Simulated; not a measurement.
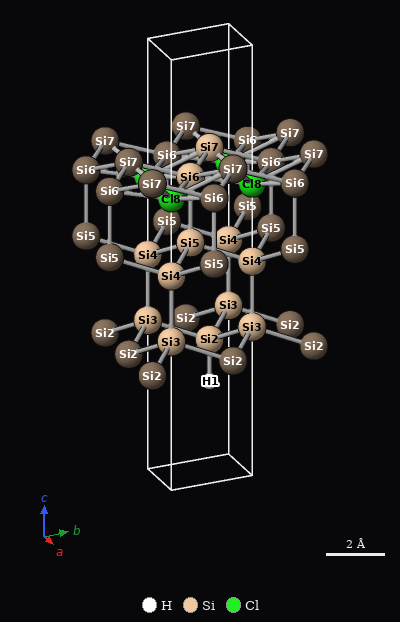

**Figure 1.** The input geometry (ball-and-stick view of the cell of the calculation, with the vacuum cut short, seen slightly off an axis; neighbours outside the cell are drawn fainter; atoms are numbered from 1 in the order of the input). An atom can appear more than once, as a periodic image.

Geometry relaxation of Si6HCl (part 1 of 3)

The run: geometry relaxation of Si6HCl (slab, 8 atoms in the cell). Method and program: DFT LDA, scalar-relativistic, plane waves, PAW, spin-polarised.

The structure derives from an entry of the Crystallography Open Database. The input holds or restrains some coordinates. Forces given for the steps count only the free coordinates. Figures and captions count atoms from 1; the log counts them from 0 in places.

The input:
```yaml
crystal:
  lattice:
    - [3.8197684508, 0.0, 0.0]
    - [-1.9098842254, 3.308016515, 0.0]
    - [0.0, 0.0, 27.50736273]
  atoms:
    - { symbol: H, position: [0.3333333333, 0.6666666667, 0.3090081766] }
    - { symbol: Si, position: [0.3333333333, 0.6666666667, 0.3631754922] }
    - { symbol: Si, position: [0.0, 0.0, 0.391520884] }
    - { symbol: Si, position: [0.0, 0.0, 0.476490767] }
    - { symbol: Si, position: [0.6666666667, 0.3333333333, 0.5041679645] }
    - { symbol: Si, position: [0.6666666667, 0.3333333333, 0.5897508937] }
    - { symbol: Si, position: [0.3333333333, 0.6666666667, 0.6117948303] }
    - { symbol: Cl, position: [0.0, 0.0, 0.5768950833], spin: 1.0 }
basis:
  ecutwfc: 420
kpoints:
  mp_grid: { grid: [9, 9, 1] }
hamiltonian:
  xc: lda
scf:
  occupations: { method: gaussian, width: 0.05 }
output:
  forces: true
  eigenvalues: true
  populations: true
  write_density: true
  write_potential: true
  elf: true
  volumetric_format: npy
magnetization:
  spin_polarized: true
relax:
  adjacent_minimum: "off"
  f_tol: 0.03
  max_steps: 70
  constraints: [{ sites: [0, 1, 2] }]
efield:
  axis: 3
  dipole_correction: true
```

Run as:
```bash
dft run input.yaml --threads 1 --pin off --max-ram 2560MiB --backend cpu --events-out ev --progress --plain --runs-dir out
```

The program's output:
```
Engine: dft, x86_64-unknown-linux-gnu
Pseudopotentials: kind: paw
Pseudopotential: H, paw, valence charge 1, recommended cutoff 420 eV (normal), H.paw
Pseudopotential: Si, paw, valence charge 4, recommended cutoff 420 eV (normal), Si.paw
Pseudopotential: Cl, paw, valence charge 7, recommended cutoff 420 eV (normal), Cl.paw
Functional definition: SPW92
  exchange = slater_x
  correlation = pw_c
Crystal: 8 atoms, lattice volume = 347.579 Å³
Basis set: ecut = 420 eV, 6775 PW (Γ)
Bands: 25, of which v1, the nominal top of the filled ones, is band 16 counted from 1 (15 counted from 0)
Symmetry: 6 space group operations
k-points: 12 of 81 (time reversal used)
Non-local potential: H, projectors of the file, l = 0: 2, l = 1: 1
Non-local potential: Si, projectors of the file, l = 0: 2, l = 1: 2, l = 2: 2
Non-local potential: Cl, projectors of the file, l = 0: 2, l = 1: 2, l = 2: 2
PAW form: soft (Blöchl's): semilocal exchange-correlation on the pseudo side does not see the compensation charge
PAW frozen core: Si, regenerated for the run's functional, and the local potential with it (the file was generated under x = pbe(κ = 0.804, μ = 0.2195149727645171), c = pbe(β = 0.06672455060314922))
PAW frozen core: Cl, regenerated for the run's functional, and the local potential with it (the file was generated under x = pbe(κ = 0.804, μ = 0.2195149727645171), c = pbe(β = 0.06672455060314922))
PAW one-centre angular grid: H, 110 points (default); XC on 64 Gauss nodes
PAW one-centre angular grid: Si, 110 points (default); XC on 64 Gauss nodes
PAW one-centre angular grid: Cl, 110 points (default); XC on 64 Gauss nodes
Initial density: superposition of atomic densities (neutral atoms: chi_scale 0, normalization atom)
Starting moments: Σ|m| = 1 μB on 1 of 8 sites
Initial wavefunctions: pseudopotential atomic-orbital guess
Functional: x = slater, c = lda
SCF iter   1: F=—  HF=-4708.333408 eV  |F-HF|=—  |Δ(HF+E_count)|=         —  Δρ=1.87e-2 (↑1.87e-2 ↓1.69e-2)  dr2=4.34e0  dr2_m=2.04e-1  M=0.143 μB ∫|m|=0.169 μB  β_m=0.30  ethr=3.10e-3  p=0.000 e·Å  D=1.20e-7 V/Å  ΔV_dip=-0.00 eV  dr2_dipole=1.45e-1  V_vac-E_F(+/−)=6.42/6.42 eV  ⟨swp⟩=11.1  Hψ=4561  notcnv=0  defer=2
efield: sawtooth ramp at fractional position 0.9104 (placed from the atoms, in the widest stretch of the axis that holds none; the zero of the levels goes with the place), width 0.1000; the density the first Hamiltonian is built on has a dipole p = 0.000 e·Å; the dipole correction subtracts the counter field D = 1.20e-7 V/Å, which shifts the + side's vacuum level by -0.00 eV against the − side's; the planar-averaged density in the ramp window peaks in size at 5.5e-7 e/Å³
preconditioner: auto → none  [insulator: Δε(μ)=0.057 eV  Ē_g=8.905 eV  σ=0.050 eV  W_gap=0.56  n_scr=16 (ndim 8)  ℏωp=10.9 eV  f_vac=0.569  D(μ)=2.82/eV (n_scr^D=10)  ε∞_Penn≈2.5]
SCF iter   2: F=—  HF=-4708.005870 eV  |F-HF|=—  |Δ(HF+E_count)|=   3.28e-1  Δρ=1.21e-2 (↑1.16e-2 ↓1.21e-2)  dr2=1.51e1  dr2_m=1.11e-1  M=0.197 μB ∫|m|=0.198 μB  β_m=0.30  ethr=3.10e-3  p=0.224 e·Å  D=1.16e-1 V/Å  ΔV_dip=-3.20 eV  dr2_dipole=5.50e0  V_vac-E_F(+/−)=4.32/7.52 eV  ⟨swp⟩=4.8  Hψ=1465  notcnv=0  defer=68  κ⁻¹=1.0e0(r=1)
preconditioner: auto → LDOS  [metal: Δε(μ)=0.011 eV  Ē_g=8.799 eV  σ=0.050 eV  W_gap=0.12  n_scr=16 (ndim 8)  ℏωp=10.9 eV  f_vac=0.576  D(μ)=5.12/eV (n_scr^D=14)]
spin=Collinear: LDOS preconditioning applied to the charge; magnetization (m = ρ↑ − ρ↓) channel mixes plain (no charge-response kernel on spin).
SCF iter   3: F=—  HF=-4707.609903 eV  |F-HF|=—  |Δ(HF+E_count)|=   3.96e-1  Δρ=1.16e-2 (↑1.16e-2 ↓1.04e-2)  dr2=1.71e0  dr2_m=6.06e-2  M=0.120 μB ∫|m|=0.124 μB  β_m=0.30  ethr=3.10e-3  p=-0.001 e·Å  D=-3.37e-4 V/Å  ΔV_dip=0.01 eV  dr2_dipole=3.36e-2  V_vac-E_F(+/−)=5.85/5.84 eV  ⟨swp⟩=3.5  Hψ=1191  notcnv=0  defer=55  κ⁻¹=4.4e-3(r=2)
SCF iter   4: F=—  HF=-4707.088111 eV  |F-HF|=—  |Δ(HF+E_count)|=   5.22e-1  Δρ=4.77e-3 (↑4.77e-3 ↓3.36e-3)  dr2=1.57e-1  dr2_m=3.71e-2  M=0.035 μB ∫|m|=0.067 μB  β_m=0.30  ethr=3.10e-3  p=-0.004 e·Å  D=-2.33e-3 V/Å  ΔV_dip=0.06 eV  dr2_dipole=1.40e-2  V_vac-E_F(+/−)=4.93/4.87 eV  ⟨swp⟩=3.0  Hψ=1285  notcnv=0  defer=55  κ⁻¹=4.7e-5(r=3)
SCF iter   5: F=—  HF=-4707.080008 eV  |F-HF|=—  |Δ(HF+E_count)|=   8.10e-3  Δρ=3.04e-3 (↑3.04e-3 ↓2.33e-3)  dr2=2.71e-2  dr2_m=2.06e-2  M=0.024 μB ∫|m|=0.050 μB  β_m=0.30  ethr=4.91e-4  p=-0.011 e·Å  D=-5.67e-3 V/Å  ΔV_dip=0.16 eV  dr2_dipole=3.21e-3  V_vac-E_F(+/−)=4.90/4.74 eV  ⟨swp⟩=3.2  Hψ=1061  notcnv=0  defer=55  κ⁻¹=1.6e-5(r=4)
SCF iter   6: F=—  HF=-4707.081217 eV  |F-HF|=—  |Δ(HF+E_count)|=   1.21e-3  Δρ=2.11e-3 (↑2.11e-3 ↓1.85e-3)  dr2=5.60e-3  dr2_m=1.13e-2  M=0.019 μB ∫|m|=0.038 μB  β_m=0.30  ethr=8.48e-5  p=0.003 e·Å  D=1.80e-3 V/Å  ΔV_dip=-0.05 eV  dr2_dipole=9.69e-5  V_vac-E_F(+/−)=4.70/4.75 eV  ⟨swp⟩=2.3  Hψ=1032  notcnv=0  defer=55  κ⁻¹=1.0e-5(r=5)
SCF iter   7: F=—  HF=-4707.084423 eV  |F-HF|=—  |Δ(HF+E_count)|=   3.21e-3  Δρ=1.41e-3 (↑1.40e-3 ↓1.41e-3)  dr2=1.22e-3  dr2_m=6.20e-3  M=0.015 μB ∫|m|=0.029 μB  β_m=0.30  ethr=1.75e-5  p=0.013 e·Å  D=6.91e-3 V/Å  ΔV_dip=-0.19 eV  dr2_dipole=2.11e-4  V_vac-E_F(+/−)=4.61/4.80 eV  ⟨swp⟩=2.4  Hψ=925  notcnv=0  defer=55  κ⁻¹=5.6e-6(r=6)
SCF iter   8: F=—  HF=-4707.086277 eV  |F-HF|=—  |Δ(HF+E_count)|=   1.85e-3  Δρ=1.05e-3 (↑1.03e-3 ↓1.05e-3)  dr2=1.43e-4  dr2_m=3.42e-3  M=0.012 μB ∫|m|=0.022 μB  β_m=0.33  ethr=3.80e-6  p=0.017 e·Å  D=8.94e-3 V/Å  ΔV_dip=-0.25 eV  dr2_dipole=7.59e-7  V_vac-E_F(+/−)=4.55/4.79 eV  ⟨swp⟩=2.6  Hψ=915  notcnv=0  defer=55
Mixer restart at iter 8: flushing history
spin-set hold released at iteration 8 (site moments contracting): the magnetisation degrees of freedom join the quasi-Newton model from the next iteration; the mixer history was flushed
SCF iter   9: F=—  HF=-4707.087515 eV  |F-HF|=—  |Δ(HF+E_count)|=   1.24e-3  Δρ=7.53e-4 (↑7.36e-4 ↓7.53e-4)  dr2=7.75e-5  dr2_m=1.76e-3  M=0.008 μB ∫|m|=0.016 μB  β_m=0.65  ethr=4.47e-7  p=0.018 e·Å  D=9.17e-3 V/Å  ΔV_dip=-0.25 eV  dr2_dipole=1.01e-6  V_vac-E_F(+/−)=4.54/4.79 eV  ⟨swp⟩=2.0  Hψ=921  notcnv=0  defer=55
density mixer auto → msr1: a metal under ldos (density of states about μ 0.54 of a free-electron gas's, 16 screened modes)
SCF iter  10: F=—  HF=-4707.088798 eV  |F-HF|=—  |Δ(HF+E_count)|=   1.28e-3  Δρ=2.82e-5 (↑2.66e-5 ↓2.82e-5)  dr2=4.13e-5  dr2_m=9.04e-7  M=-0.000 μB ∫|m|=0.001 μB  β_m=0.56  ethr=2.42e-7  p=0.019 e·Å  D=9.72e-3 V/Å  ΔV_dip=-0.27 eV  dr2_dipole=2.43e-6  V_vac-E_F(+/−)=4.52/4.79 eV  ⟨swp⟩=3.5  Hψ=1236  notcnv=0  defer=55
SCF iter  11: F=—  HF=-4707.088792 eV  |F-HF|=—  |Δ(HF+E_count)|=   5.74e-6  Δρ=1.73e-5 (↑1.73e-5 ↓1.66e-5)  dr2=9.50e-6  dr2_m=5.66e-7  M=-0.000 μB ∫|m|=0.000 μB  β_m=0.54  ethr=7.03e-8  p=0.019 e·Å  D=1.01e-2 V/Å  ΔV_dip=-0.28 eV  dr2_dipole=6.09e-7  V_vac-E_F(+/−)=4.52/4.80 eV  ⟨swp⟩=24.5  Hψ=6839  notcnv=0
SCF iter  12: F=—  HF=-4707.088792 eV  |F-HF|=—  |Δ(HF+E_count)|=   3.74e-7  Δρ=8.66e-6 (↑8.66e-6 ↓8.20e-6)  dr2=1.25e-6  dr2_m=1.47e-7  M=-0.000 μB ∫|m|=0.000 μB  β_m=0.62  ethr=2.97e-8  p=0.019 e·Å  D=1.01e-2 V/Å  ΔV_dip=-0.28 eV  dr2_dipole=2.00e-7  V_vac-E_F(+/−)=4.52/4.79 eV  ⟨swp⟩=14.2  Hψ=5068  notcnv=0
SCF iter  13: F=—  HF=-4707.088792 eV  |F-HF|=—  |Δ(HF+E_count)|=   1.52e-7  Δρ=3.37e-6 (↑3.14e-6 ↓3.37e-6)  dr2=3.29e-7  dr2_m=1.82e-8  M=-0.000 μB ∫|m|=0.000 μB  β_m=0.73  ethr=3.90e-9  p=0.019 e·Å  D=1.01e-2 V/Å  ΔV_dip=-0.28 eV  dr2_dipole=7.54e-10  V_vac-E_F(+/−)=4.51/4.79 eV  ⟨swp⟩=12.7  Hψ=4662  notcnv=0
iter 14 did not close the SCF: its close was put off for the exchange–correlation potential of the local minority spin (scf_convergence_deferred on its scf_iter line)
SCF iter  14: F=-4707.088792 eV  HF=-4707.088792 eV  |F-HF|=4.20e-10  |Δ(HF+E_count)|=   2.83e-8  Δρ=8.51e-7 (↑8.51e-7 ↓7.72e-7)  dr2=1.62e-8  dr2_m=1.81e-10  M=-0.000 μB ∫|m|=0.000 μB  β_m=0.75  ethr=1.03e-9  p=0.020 e·Å  D=1.02e-2 V/Å  ΔV_dip=-0.28 eV  dr2_dipole=4.52e-10  V_vac-E_F(+/−)=4.51/4.79 eV  ⟨swp⟩=11.0  Hψ=4054  notcnv=0
SCF iter  15: F=-4707.088792 eV  HF=-4707.088792 eV  |F-HF|=7.79e-10  |Δ(HF+E_count)|=   4.08e-9  Δρ=2.88e-7 (↑2.88e-7 ↓2.69e-7)  dr2=1.63e-9  dr2_m=1.18e-10  M=-0.000 μB ∫|m|=0.000 μB  ethr=5.06e-11  p=0.020 e·Å  D=1.02e-2 V/Å  ΔV_dip=-0.28 eV  dr2_dipole=1.28e-10  V_vac-E_F(+/−)=4.51/4.79 eV  ⟨swp⟩=7.3  Hψ=3852  notcnv=0
WARN: the starting moments were not kept: the SCF closed with an absolute magnetisation of 6.6e-6 μB, where they sum to 1 μB in size (1 site). That is at most 0.1 of that sum. Measured as dr2_m measures the in/out step, that magnetisation stands 2.7e-12 eV from none, at or under the dr2_threshold of 2.3e-5 eV: it is no larger than a step whose dr2_m would equal this threshold. The system may hold no moment; this SCF shows only that its start led to no more than that. To try another start: raise the starting moments (crystal.atoms[].spin, magnetization.per_species, magnetization.initial_magnetization, or on a non-collinear deck that types none of these the spinor_matrix: blocks that start its atoms; where the total moment is fixed, keep their sum and leave initial_magnetization as it is; typed ones take the place of any that the run laid by itself, positive ones on a crystal's lanthanoids without a Hubbard term where scf.initial_density.shell_occupations: [] is typed) or, if the notice of its spin-set hold's release reads "site moments contracting" or "site moments show no strong build", lengthen the hold (scf.mixing.spin_hold: { on: { confirm: 4 } }). Each may lead to a state that holds a moment. A second SCF, from the converged charge density, with the starting moments and any scf.initial_density.shell_occupations laid on it anew, would have followed, and was not run: the deck does not ask for one (magnetization.retry_lost_moments is false, the default). To let it run, set magnetization.retry_lost_moments: true and run the deck again, where that key's refused combinations let it; where memory then withholds it, that run's warning says so.
SCF 1 converged in 15 iterations: F = -4707.088792 eV  dr2 = 1.63e-9
  greatest PAW one-centre occupation: 0.919 electrons in one spin orbital (limit 2), on the Cl atom at site 7 (counted from 0), in its partial waves of l = 0
relax step   1: F+E_penalty+E_count = -4707.08879201 eV  Δ(F+E_penalty+E_count) = +0.000e0 eV  max|allowed force component| = 1.791e0 eV/Å  Δτ_max = 0.0000 Å  (15 SCF iters, dr2 threshold 2.25e-5 eV, accepted)
Initial density: handed on by an earlier stage of this run
Starting moments: Σ|m| = 1 μB on 1 of 8 sites; this step starts from the density that it was given
Initial wavefunctions: those handed on with the density
iter 1 solved again at ethr=4.80e-4 eV; its pass at ethr=3.10e-3 eV (dr2=1.54e-1 eV) is discarded
SCF iter   1: F=—  HF=-4707.405662 eV  |F-HF|=—  |Δ(HF+E_count)|=         —  Δρ=2.27e-3 (↑1.98e-3 ↓2.27e-3)  dr2=1.43e-1  dr2_m=2.75e-3  M=0.002 μB ∫|m|=0.018 μB  β_m=0.30  ethr=4.80e-4  p=0.020 e·Å  D=1.02e-2 V/Å  ΔV_dip=-0.28 eV  dr2_dipole=2.73e-3  V_vac-E_F(+/−)=4.47/4.75 eV  ⟨swp⟩=2.1  Hψ=3258  notcnv=0  defer=65
efield: sawtooth ramp at fractional position 0.9104 (handed on by an earlier solve), width 0.1000; the density the first Hamiltonian is built on has a dipole p = 0.020 e·Å; the dipole correction subtracts the counter field D = 1.02e-2 V/Å, which shifts the + side's vacuum level by -0.28 eV against the − side's; the planar-averaged density in the ramp window peaks in size at 1.0e-6 e/Å³
preconditioner: auto → LDOS  [metal: Δε(μ)=0.002 eV  Ē_g=8.597 eV  σ=0.050 eV  W_gap=0.02  n_scr=16 (ndim 8)  ℏωp=10.9 eV  f_vac=0.579  D(μ)=3.37/eV (n_scr^D=10)]
spin=Collinear: LDOS preconditioning applied to the charge; magnetization (m = ρ↑ − ρ↓) channel mixes plain (no charge-response kernel on spin).
SCF iter   2: F=—  HF=-4707.386859 eV  |F-HF|=—  |Δ(HF+E_count)|=   1.88e-2  Δρ=1.46e-3 (↑1.30e-3 ↓1.46e-3)  dr2=5.24e-2  dr2_m=1.44e-3  M=0.002 μB ∫|m|=0.014 μB  β_m=0.49  ethr=4.45e-4  p=0.018 e·Å  D=9.43e-3 V/Å  ΔV_dip=-0.26 eV  dr2_dipole=8.64e-4  V_vac-E_F(+/−)=4.48/4.74 eV  ⟨swp⟩=1.5  Hψ=598  notcnv=0  defer=66
density mixer auto → msr1: a metal under ldos (density of states about μ 0.57 of a free-electron gas's, 16 screened modes)
SCF iter   3: F=—  HF=-4707.381222 eV  |F-HF|=—  |Δ(HF+E_count)|=   5.64e-3  Δρ=4.69e-4 (↑4.69e-4 ↓4.20e-4)  dr2=2.82e-3  dr2_m=1.35e-4  M=0.001 μB ∫|m|=0.006 μB  β_m=0.75  ethr=1.64e-4  p=0.017 e·Å  D=8.79e-3 V/Å  ΔV_dip=-0.24 eV  dr2_dipole=9.11e-8  V_vac-E_F(+/−)=4.50/4.74 eV  ⟨swp⟩=2.9  Hψ=956  notcnv=0  defer=68
SCF iter   4: F=—  HF=-4707.381511 eV  |F-HF|=—  |Δ(HF+E_count)|=   2.89e-4  Δρ=2.08e-4 (↑2.08e-4 ↓1.89e-4)  dr2=3.38e-3  dr2_m=1.09e-6  M=0.001 μB ∫|m|=0.001 μB  β_m=0.75  ethr=8.80e-6  p=0.017 e·Å  D=8.67e-3 V/Å  ΔV_dip=-0.24 eV  dr2_dipole=2.21e-4  V_vac-E_F(+/−)=4.52/4.76 eV  ⟨swp⟩=2.3  Hψ=970  notcnv=0  defer=68
SCF iter   5: F=—  HF=-4707.381062 eV  |F-HF|=—  |Δ(HF+E_count)|=   4.49e-4  Δρ=6.97e-5 (↑6.97e-5 ↓6.17e-5)  dr2=5.41e-4  dr2_m=1.02e-6  M=0.001 μB ∫|m|=0.001 μB  β_m=0.84  ethr=8.80e-6  p=0.016 e·Å  D=8.58e-3 V/Å  ΔV_dip=-0.24 eV  dr2_dipole=1.02e-4  V_vac-E_F(+/−)=4.53/4.76 eV  ⟨swp⟩=2.1  Hψ=677  notcnv=0  defer=68
SCF iter   6: F=—  HF=-4707.381017 eV  |F-HF|=—  |Δ(HF+E_count)|=   4.48e-5  Δρ=3.59e-5 (↑3.59e-5 ↓3.05e-5)  dr2=1.53e-4  dr2_m=1.61e-7  M=0.000 μB ∫|m|=0.000 μB  β_m=0.71  ethr=1.69e-6  p=0.015 e·Å  D=7.78e-3 V/Å  ΔV_dip=-0.21 eV  dr2_dipole=1.49e-5  V_vac-E_F(+/−)=4.54/4.75 eV  ⟨swp⟩=2.4  Hψ=732  notcnv=0  defer=68
SCF iter   7: F=-4707.380956 eV  HF=-4707.381003 eV  |F-HF|=4.65e-5  |Δ(HF+E_count)|=   1.45e-5  Δρ=1.75e-5 (↑1.75e-5 ↓1.66e-5)  dr2=3.64e-5  dr2_m=2.46e-8  M=0.000 μB ∫|m|=0.000 μB  ethr=3.13e-7  p=0.015 e·Å  D=7.80e-3 V/Å  ΔV_dip=-0.21 eV  dr2_dipole=1.52e-5  V_vac-E_F(+/−)=4.55/4.76 eV  ⟨swp⟩=19.9  Hψ=6485  notcnv=0
the starting moments were not kept: the SCF closed with an absolute magnetisation of 1.6e-4 μB, where they sum to 1 μB in size (1 site). That is at most 0.1 of that sum. Measured as dr2_m measures the in/out step, that magnetisation stands 2.1e-9 eV from none, at or under the dr2_threshold of 1.0e-4 eV: it is no larger than a step whose dr2_m would equal this threshold.
SCF 2 converged in 7 iterations: F = -4707.380956 eV  dr2 = 3.64e-5
```

Timing: a run of the LDA relaxation behind this (8 atoms in its input) needed 12 min of wall time on one thread of Intel Xeon at 2.7 GHz, with a peak memory of 0.6 GiB. The host was shared with other jobs. The program was a development build.
